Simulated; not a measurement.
# Sr2SnO4 (Cmce): the host for defect calculations

Before any defect goes in: Sr2SnO4 (Cmce) at rest, and how it screens a charge.

Method: plane-wave PAW DFT, PBEsol; relaxation of the host's cell and atoms, in the first sound run; inputs show where later runs differ.

**1. Starting point**

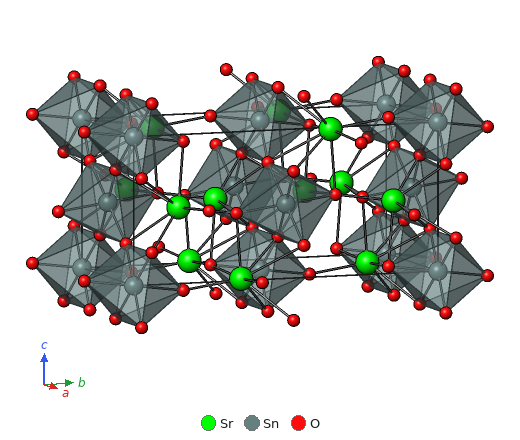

The starting structure, seen slightly off an axis (strontium green, tin teal, oxygen red). This picture shows the conventional cell, with its axes. Some periodic images of atoms are drawn too.

**2. Host cell relaxation**

Cell and atoms are relaxed together, until forces and stress fall under their thresholds.

Input file cell/input.yaml:

```yaml
crystal:
  lattice:
    - [2.8619789, -6.283568, 0.0]
    - [2.8619789, 6.283568, 0.0]
    - [0.0, 0.0, 5.8137383]
  atoms:
    - { symbol: Sr, position: [0.85309752, 0.14690249, 0.51217242] }
    - { symbol: Sr, position: [0.14690249, 0.85309752, 0.48782758] }
    - { symbol: Sr, position: [0.64690248, 0.35309752, 0.01217242] }
    - { symbol: Sr, position: [0.35309752, 0.64690248, 0.98782758] }
    - { symbol: Sn, position: [0.5, 0.5, 0.5] }
    - { symbol: Sn, position: [0.0, 0.0, 0.0] }
    - { symbol: O, position: [0.66272534, 0.33727466, 0.45286] }
    - { symbol: O, position: [0.33727466, 0.66272534, 0.54714] }
    - { symbol: O, position: [0.83727466, 0.16272534, 0.95286] }
    - { symbol: O, position: [0.16272534, 0.83727466, 0.04714] }
    - { symbol: O, position: [0.26694816, 0.23305184, 0.75] }
    - { symbol: O, position: [0.23305184, 0.26694816, 0.25] }
    - { symbol: O, position: [0.76694816, 0.73305184, 0.75] }
    - { symbol: O, position: [0.73305184, 0.76694816, 0.25] }
basis:
  ecutwfc: 420
  xc_grid: 2
hamiltonian:
  xc: pbesol
kpoints:
  mp_grid: { grid: [6, 6, 5] }
scf:
  occupations: { method: fixed }
  max_iter: 100
relax:
  f_tol: 0.005
  max_steps: 60
  cell: {}
output:
  forces: true
  stress: true
checkpoint:
  write: "../cell.run"
  compress: false
  write_wavefunctions: false
  write_every: 100000
```

The run is started by

```bash
> dft run input.yaml --threads 4 --pin off --max-ram 6594MiB --backend cpu --events-out ev --progress --plain --runs-dir out
```

Numbers of over 12 decimals in the logs are rounded to 6 here.

Log:

```text
[... repeated set-up lines and file paths are left out, and long positions are rounded to six places ...]
Engine: dft, aarch64-unknown-linux-gnu
Pseudopotentials: kind: paw
Pseudopotential: Sr, paw, valence charge 10, recommended cutoff 420 eV (normal), Sr.paw
Pseudopotential: Sn, paw, valence charge 14, recommended cutoff 420 eV (normal), Sn.paw
Pseudopotential: O, paw, valence charge 6, recommended cutoff 420 eV (normal), O.paw
Functional definition: PBEsol
  exchange = pbesol_x
  correlation = pbesol_c
Crystal: 14 atoms, lattice volume = 209.102 Å³
Basis set: ecut = 420 eV, 4075 PW (Γ), exchange–correlation on 96×96×80 points (8 copies of the dense FFT grid, shifted against one another)
Bands: 72, of which v1, the nominal top of the filled ones, is band 58 counted from 1 (57 counted from 0)
Symmetry: 8 space group operations
Space group: Cmce (ITA 64), of the structure as read, at distance tolerance 5.9e-5 Å
k-points: 39 of 180
Non-local potential: Sr, projectors of the file, l = 0: 3, l = 1: 2, l = 2: 2
Non-local potential: Sn, projectors of the file, l = 0: 2, l = 1: 2, l = 2: 2, l = 3: 2
Non-local potential: O, projectors of the file, l = 0: 2, l = 1: 2, l = 2: 1
PAW form: soft (Blöchl's): semilocal exchange-correlation on the pseudo side does not see the compensation charge
PAW frozen core: Sr, regenerated for the run's functional, and the local potential with it (the file was generated under x = pbe(κ = 0.804, μ = 0.219515), c = pbe(β = 0.066725))
PAW frozen core: Sn, regenerated for the run's functional, and the local potential with it (the file was generated under x = pbe(κ = 0.804, μ = 0.219515), c = pbe(β = 0.066725))
PAW frozen core: O, regenerated for the run's functional, and the local potential with it (the file was generated under x = pbe(κ = 0.804, μ = 0.219515), c = pbe(β = 0.066725))
PAW one-centre angular grid: Sr, 110 points (default); XC on 64 Gauss nodes
PAW one-centre angular grid: Sn, 590 points (default); XC on 64 Gauss nodes
PAW one-centre angular grid: O, 110 points (default); XC on 64 Gauss nodes
Initial density: superposition of atomic densities (neutral atoms: chi_scale 0, normalization atom), corrected by the library's trained network
Initial wavefunctions: pseudopotential atomic-orbital guess
Functional: x = pbesol(κ = 0.804, μ = 0.123457), c = pbesol(β = 0.046)
SCF iter   1: F=—  HF=-30369.394030 eV  |F-HF|=—  |Δ(HF+E_count)|=         —  Δρ=1.48e-2  dr2=3.96e-1  ethr=1.77e-3  ⟨swp⟩=6.2  Hψ=11576  notcnv=0  defer=432
preconditioner: auto → Resta (q_TF=auto, 2.473 Å⁻¹)  ε∞=3.5  [insulator: Δε(μ)=2.789 eV  Ē_g=16.874 eV  n_scr=54 (ndim 8)  ℏωp=26.7 eV  f_vac=0.029  ε∞_Penn≈3.5]
SCF iter   2: F=—  HF=-30369.297777 eV  |F-HF|=—  |Δ(HF+E_count)|=   9.63e-2  Δρ=3.81e-3  dr2=1.58e-2  ethr=3.41e-4  ⟨swp⟩=3.0  Hψ=4425  notcnv=0  defer=465
SCF iter   3: F=—  HF=-30369.294149 eV  |F-HF|=—  |Δ(HF+E_count)|=   3.63e-3  Δρ=1.08e-3  dr2=1.68e-3  ethr=1.36e-5  ⟨swp⟩=3.0  Hψ=4244  notcnv=0  defer=390
automatic band count: iteration 3 solves 70 bands in place of 72: the levels show a gap, and the empty bands left out lie too high to hold charge; the band table lists the bands solved (type scf.n_extra_bands for more)
SCF iter   4: F=—  HF=-30369.294214 eV  |F-HF|=—  |Δ(HF+E_count)|=   6.51e-5  Δρ=6.07e-4  dr2=6.90e-4  ethr=1.45e-6  ⟨swp⟩=2.0  Hψ=4484  notcnv=0  defer=390
SCF iter   5: F=—  HF=-30369.294119 eV  |F-HF|=—  |Δ(HF+E_count)|=   9.53e-5  Δρ=1.36e-4  dr2=2.90e-5  ethr=5.95e-7  ⟨swp⟩=2.0  Hψ=3403  notcnv=0  defer=381
SCF iter   6: F=—  HF=-30369.294054 eV  |F-HF|=—  |Δ(HF+E_count)|=   6.51e-5  Δρ=3.22e-5  dr2=1.85e-6  ethr=2.50e-8  ⟨swp⟩=2.7  Hψ=4537  notcnv=0  defer=329
SCF iter   7: F=—  HF=-30369.294056 eV  |F-HF|=—  |Δ(HF+E_count)|=   1.75e-6  Δρ=8.80e-6  dr2=1.97e-7  ethr=1.60e-9  ⟨swp⟩=2.6  Hψ=4218  notcnv=0  defer=330
SCF iter   8: F=-30369.294056 eV  HF=-30369.294056 eV  |F-HF|=1.34e-8  |Δ(HF+E_count)|=   2.00e-7  Δρ=2.11e-6  dr2=9.15e-9  ethr=8.62e-11  ⟨swp⟩=5.0  Hψ=9954  notcnv=0
SCF 1 converged in 8 iterations: F = -30369.294056 eV  dr2 = 9.15e-9
  greatest PAW one-centre occupation: 0.997 electrons in one spin orbital (limit 2), on the Sn atom at site 5 (counted from 0), in its partial waves of l = 2
relax step   1: F+E_penalty+E_count = -30369.29405591 eV  Δ(F+E_penalty+E_count) = +0.000e0 eV  max|allowed force component| = 1.414e-1 eV/Å  Δτ_max = 0.0000 Å  P = -1.387 GPa  Ω = 209.102 Å³  (8 SCF iters, dr2 threshold 1.00e-7 eV, accepted)
[... the SCF cycles and remarks between the steps are left out from here to the last step ...]
relax step   2: F+E_penalty+E_count = -30369.24796517 eV  Δ(F+E_penalty+E_count) = +4.609e-2 eV  max|allowed force component| = 5.880e-1 eV/Å  Δτ_max = 0.0655 Å  P = +1.857 GPa  Ω = 203.431 Å³  energy of the carried Pulay correction = +1.989e-2 eV  (7 SCF iters, dr2 threshold 1.40e-6 eV, rejected (line search))
relax step   3: F+E_penalty+E_count = -30369.32716261 eV  Δ(F+E_penalty+E_count) = -3.311e-2 eV  max|allowed force component| = 1.012e-1 eV/Å  Δτ_max = 0.0207 Å  P = -0.080 GPa  Ω = 206.728 Å³  energy of the carried Pulay correction = +8.261e-3 eV  (10 SCF iters, accepted)
relax step   4: F+E_penalty+E_count = -30369.33622058 eV  Δ(F+E_penalty+E_count) = -9.058e-3 eV  max|allowed force component| = 7.326e-2 eV/Å  Δτ_max = 0.0382 Å  P = -0.032 GPa  Ω = 206.599 Å³  energy of the carried Pulay correction = +8.711e-3 eV  (7 SCF iters, dr2 threshold 6.40e-7 eV, accepted)
relax step   5: F+E_penalty+E_count = -30369.33765839 eV  Δ(F+E_penalty+E_count) = -1.438e-3 eV  max|allowed force component| = 1.470e-2 eV/Å  Δτ_max = 0.0041 Å  P = +0.091 GPa  Ω = 206.511 Å³  energy of the carried Pulay correction = +9.020e-3 eV  (6 SCF iters, dr2 threshold 3.35e-7 eV, accepted)
relax step   6: F+E_penalty+E_count = -30369.33726373 eV  Δ(F+E_penalty+E_count) = +3.947e-4 eV  max|allowed force component| = 6.844e-3 eV/Å  Δτ_max = 0.0024 Å  P = -0.006 GPa  Ω = 206.670 Å³  energy of the carried Pulay correction = +8.464e-3 eV  (6 SCF iters, dr2 threshold 4.65e-8 eV, accepted)
relax step   7: F+E_penalty+E_count = -30369.33726704 eV  Δ(F+E_penalty+E_count) = -3.316e-6 eV  max|allowed force component| = 1.856e-3 eV/Å  Δτ_max = 0.0006 Å  P = +0.002 GPa  Ω = 206.677 Å³  energy of the carried Pulay correction = +8.440e-3 eV  (6 SCF iters, dr2 threshold 1.11e-8 eV, accepted)
relax step   8: F+E_penalty+E_count = -30369.32965330 eV  Δ(F+E_penalty+E_count) = +7.614e-3 eV  max|allowed force component| = 2.097e-3 eV/Å  Δτ_max = 0.0000 Å  P = -0.056 GPa  Ω = 206.677 Å³  stress off target by 1.28e-1 GPa  SCF on the basis re-selected at this cell (its energy is not comparable with the rows above)  (6 SCF iters)
relax step   9: F+E_penalty+E_count = -30369.32999486 eV  Δ(F+E_penalty+E_count) = -3.416e-4 eV  max|allowed force component| = 2.432e-4 eV/Å  Δτ_max = 0.0009 Å  P = -0.003 GPa  Ω = 206.595 Å³  energy of the carried Pulay correction = +2.804e-4 eV  (5 SCF iters, dr2 threshold 4.08e-8 eV, accepted)
iter 1 solved again at ethr=3.07e-7 eV; its pass at ethr=3.10e-3 eV (dr2=3.57e-4 eV) is discarded
SCF iter   1: F=—  HF=-30369.329583 eV  |F-HF|=—  |Δ(HF+E_count)|=         —  Δρ=8.18e-6  dr2=3.60e-8  ethr=3.07e-7  ⟨swp⟩=4.1  Hψ=19032  notcnv=0  defer=468
eigensolver tolerance schedule: the retry pair's looser diagonalisation over-reported the residual by 9894.40 of it (diagonalisation noise at 51.89 of the residual, at the tolerance the schedule requests for it); [...]
SCF iter   2: F=—  HF=-30369.329549 eV  |F-HF|=—  |Δ(HF+E_count)|=   3.44e-5  Δρ=4.99e-6  dr2=2.52e-8  ethr=3.11e-11  ⟨swp⟩=4.0  Hψ=7762  notcnv=0  defer=466
SCF iter   3: F=—  HF=-30369.329549 eV  |F-HF|=—  |Δ(HF+E_count)|=   4.25e-9  Δρ=2.72e-6  dr2=4.02e-9  ethr=2.17e-11  ⟨swp⟩=2.0  Hψ=3641  notcnv=0  defer=466
SCF iter   4: F=—  HF=-30369.329549 eV  |F-HF|=—  |Δ(HF+E_count)|=   6.73e-9  Δρ=7.23e-7  dr2=6.18e-10  ethr=3.46e-12  ⟨swp⟩=2.4  Hψ=3748  notcnv=0  defer=466
SCF iter   5: F=—  HF=-30369.329549 eV  |F-HF|=—  |Δ(HF+E_count)|=  4.26e-10  Δρ=3.47e-7  dr2=1.88e-10  ethr=1.00e-12  ⟨swp⟩=2.0  Hψ=4082  notcnv=0  defer=466
SCF iter   6: F=-30369.329549 eV  HF=-30369.329549 eV  |F-HF|=3.64e-11  |Δ(HF+E_count)|=  2.18e-11  Δρ=1.23e-7  dr2=2.88e-11  ethr=1.00e-12  ⟨swp⟩=4.3  Hψ=8579  notcnv=0
SCF 10 converged in 6 iterations: F = -30369.329549 eV  dr2 = 2.88e-11
relax step  10: F+E_penalty+E_count = -30369.32954908 eV  Δ(F+E_penalty+E_count) = +4.458e-4 eV  max|allowed force component| = 2.453e-4 eV/Å  Δτ_max = 0.0000 Å  P = -0.004 GPa  Ω = 206.595 Å³  stress off target by 1.10e-2 GPa  SCF on the basis re-selected at this cell (its energy is not comparable with the rows above)  (6 SCF iters)
basis re-selected at this cell: Δ(F+E_penalty+E_count) = +4.458e-4 eV, ΔP = -0.001 GPa vs the last step (what re-selecting the basis moved, of the pressure what is left beyond the Pulay correction that the steps carried, after the strain that the cell walked [...]
SCF converged after 6 iterations
Free energy (F): -30369.329549 eV
Harris-Foulkes:  -30369.329549 eV  (|F-HF|=3.64e-11)
Internal energy: -30369.329549 eV  (E = F + TS)
E sigma→0 (E₀):  -30369.329549 eV
Fermi energy:    8.235270 eV
--- Per-component energies (eV) ---
  E_band       = -367.981002
  E_kinetic    = 2768.683263
  E_local      = -7336.900987  (includes V_loc(G=0)·N_el)
  E_nonlocal   = 1145.194327
  E_hartree    = 2922.129949
  E_xc         = -2031.046519
  E_vxc        = -1594.009662  (∫ρ·V_xc dr)
  E_paw        = -19948.661847  (= ΣΔE_a)
  E_vpaw       = -1195.227294  (= ΣTr[D̂ρ^β])
  E_aug_tail   = 0.019454  (compensation charges beyond the density's cutoff)
  E_ewald      = -7890.136561
  E_core_change = 1.389372  (= ΣΔE_core)
  E_smearing   = -0.000000  (= −TS)
  E_closure    = -0.000000  (closes the sum)
  Σ components = -30369.329549   (vs F -30369.329549, Δ=0.00e0)
--- Forces (eV/Å), atoms counted from 1 ---
  atom   1  Sr    -0.00000000     0.00000511    -0.00003687
  atom   2  Sr     0.00000000    -0.00000511     0.00003687
  atom   3  Sr    -0.00000000    -0.00000511    -0.00003687
  atom   4  Sr     0.00000000     0.00000511     0.00003687
  atom   5  Sn     0.00000000     0.00000000     0.00000000
  atom   6  Sn    -0.00000000     0.00000000     0.00000000
  atom   7  O      0.00000000    -0.00014729     0.00003561
  atom   8  O     -0.00000000     0.00014729    -0.00003561
  atom   9  O      0.00000000     0.00014729     0.00003561
  atom  10  O     -0.00000000    -0.00014729    -0.00003561
  atom  11  O      0.00000000    -0.00024535     0.00000000
  atom  12  O      0.00000000     0.00024535    -0.00000000
  atom  13  O      0.00000000    -0.00024535     0.00000000
  atom  14  O      0.00000000     0.00024535     0.00000000
  max |Σ_I F_I| component: 3.47e-18 eV/Å
--- Stress (GPa, compression-positive) ---
       -0.003342       0.000000       0.000000
       -0.000000      -0.011004       0.000000
        0.000000       0.000000       0.000877
  P = ⅓ Tr σ = -0.0045 GPa (-0.045 kbar)
--- Relaxed structure (8 steps of the walk, 7 accepted, 2 SCFs on fresh bases) ---
  F+E_penalty+E_count = -30369.32954908 eV   max|allowed force component| = 2.453e-4 eV/Å   (the final SCF, on the basis selected at the relaxed cell)
  cell:  # Å, volume = 206.5955 Å³
    - [2.854465, -6.201092, 0]
    - [2.854465, 6.201092, 0]
    - [0, 0, 5.835766]
  atoms:
    - { symbol: Sr, position: [0.853034, 0.146966, 0.514924] }
    - { symbol: Sr, position: [0.146966, 0.853034, 0.485076] }
    - { symbol: Sr, position: [0.646966, 0.353034, 0.014924] }
    - { symbol: Sr, position: [0.353034, 0.646966, 0.985076] }
    - { symbol: Sn, position: [0.5, 0.5, 0.500000] }
    - { symbol: Sn, position: [-1.087843335217524e-17, -1.0858713852089837e-17, 0] }
    - { symbol: O, position: [0.663796, 0.336204, 0.443741] }
    - { symbol: O, position: [0.336204, 0.663796, 0.556259] }
    - { symbol: O, position: [0.836204, 0.163796, 0.943741] }
    - { symbol: O, position: [0.163796, 0.836204, 0.056259] }
    - { symbol: O, position: [0.271018, 0.228982, 0.750000] }
    - { symbol: O, position: [0.228982, 0.271018, 0.250000] }
    - { symbol: O, position: [0.771018, 0.728982, 0.750000] }
    - { symbol: O, position: [0.728982, 0.771018, 0.250000] }
```

The job ended after 82 s (4 threads of Arm Neoverse V1, shared host; peak memory 0.91 GiB).

The steps of the relaxation:

```
step  energy less that of the first step (eV)  largest force component (eV/Å)  pressure (GPa)  volume (Å³)
   1                                   0.0000                          0.1414           -1.39       209.10
   2                                   0.0461                          0.5880            1.86       203.43
   3                                  -0.0331                          0.1012           -0.08       206.73
   4                                  -0.0422                          0.0733           -0.03       206.60
   5                                  -0.0436                          0.0147            0.09       206.51
   6                                  -0.0432                          0.0068           -0.01       206.67
   7                                  -0.0432                          0.0019            0.00       206.68
   8                                  -0.0356                          0.0021           -0.06       206.68
   9                                  -0.0359                          0.0002            0.00       206.60
 10*                                  -0.0355                          0.0002            0.00       206.60
```

Relaxation steps marked * repeat the geometry before them on a plane-wave basis chosen anew for their cell, so energy and pressure can jump there. The log counts 2 steps on a newly chosen plane-wave basis, not all of them marked here; energy and pressure can jump at such steps. Relaxation step 2 was tried and not accepted.

Forces are held to the 8 operations that the run works with; a distortion that breaks them can't arise in this run.

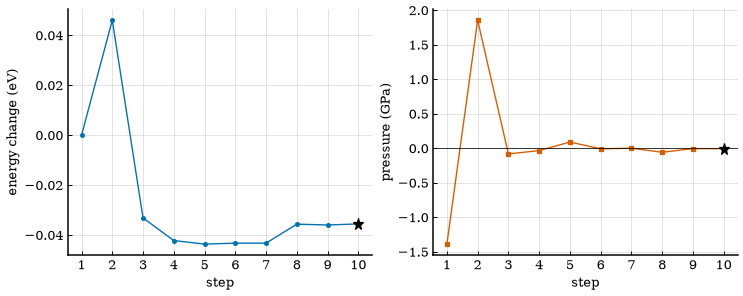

Energy and pressure along the relaxation. Stars mark steps on a basis chosen anew.

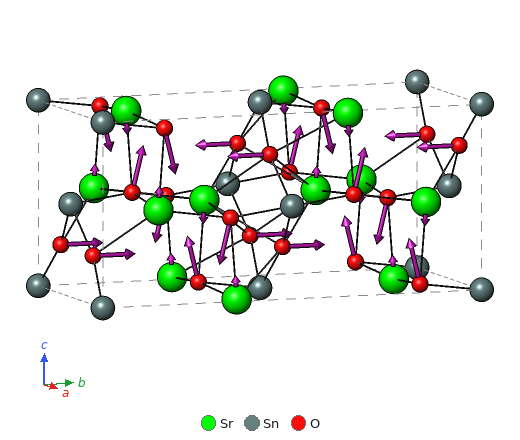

Displacements in the relaxation, exaggerated, measured against the changing cell; the longest in the cell stands for 0.05 Å. Some periodic images of atoms are drawn too.

```
conventional cell, symmetrised  before   after  change
                         a (Å)   5.724   5.709  -0.3 %
                         b (Å)  12.567  12.402  -1.3 %
                         c (Å)   5.814   5.836  +0.4 %
              volume (Å³/atom)   14.94   14.76  -1.2 %
```

The atoms that moved most (Å, as changes of fractional coordinates times the final cell):

```
atom     dx      dy      dz  length
  O9  0.000   0.013  -0.053   0.055
  O7  0.000  -0.013  -0.053   0.055
 O10  0.000  -0.013   0.053   0.055
  O8  0.000   0.013   0.053   0.055
 O12  0.000   0.050   0.000   0.050
 O11  0.000  -0.050   0.000   0.050
 O14  0.000   0.050   0.000   0.050
 O13  0.000  -0.050   0.000   0.050
```

Numbers from this step:

```
pressure : -0.004490 GPa
```

The relaxation ends with a largest force component of 2.4e-4 eV/Å and a pressure of 0.00 GPa.

(Continued in part 2 of 2.)

[Logs are printed without paths, hosts, clocks, repeated set-up lines and the standing remarks that a program may print on its own settings, such as how far it seeks lower states.]

[Hosts, paths, dates, database ids (printed as entryN), source tags and the programs' standing remarks are cut or masked in the printed files.]

[Runs of the host that timed out are not shown.]

[For some hosts the program warned that the k-mesh of the response run may be too coarse for force constants and the static dielectric constant; such warnings are not always shown.]
